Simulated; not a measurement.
# Ta 5d states at the surface of Ta

A free-standing slab of Ta with (100) faces, 8 atomic layers thick. Computed with PBE (a plane-wave cutoff of 420 eV and 12 × 12 × 1 k-points). Curves are smoothed (Gaussian, σ = 0.15 eV).

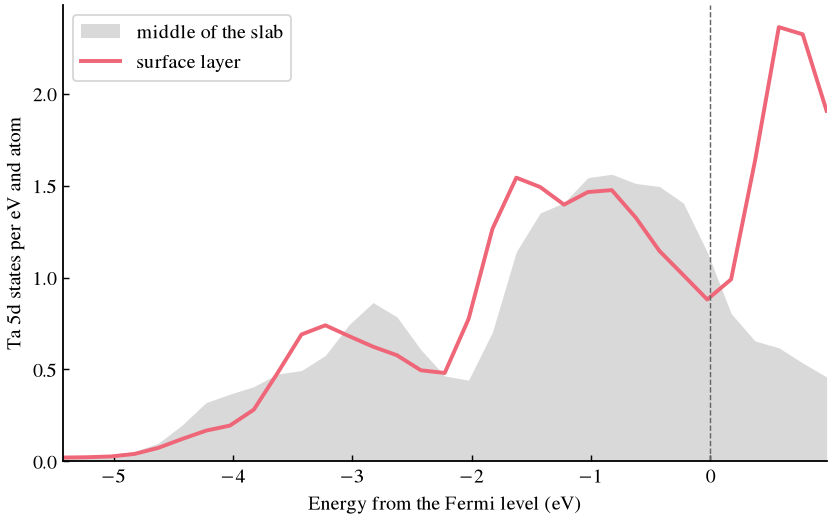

In the range drawn the filled Ta 5d states of a surface atom lie at −1.70 eV on average, those of an atom in the middle of the slab at −1.68 eV. At the Fermi level the surface atom has 0.89 Ta 5d states per eV, the inner one 1.1.

The run has no spin–orbit coupling, which matters for Ta. So thin a slab has no true bulk in its middle.

The run (SCF, states at listed k-points, fields at the nuclei and DOS, PBE, Ta, 8 atoms, k-mesh 12×12×1, cutoff 420 eV) took 18 s on 4 threads of Arm Neoverse V2, shared host.
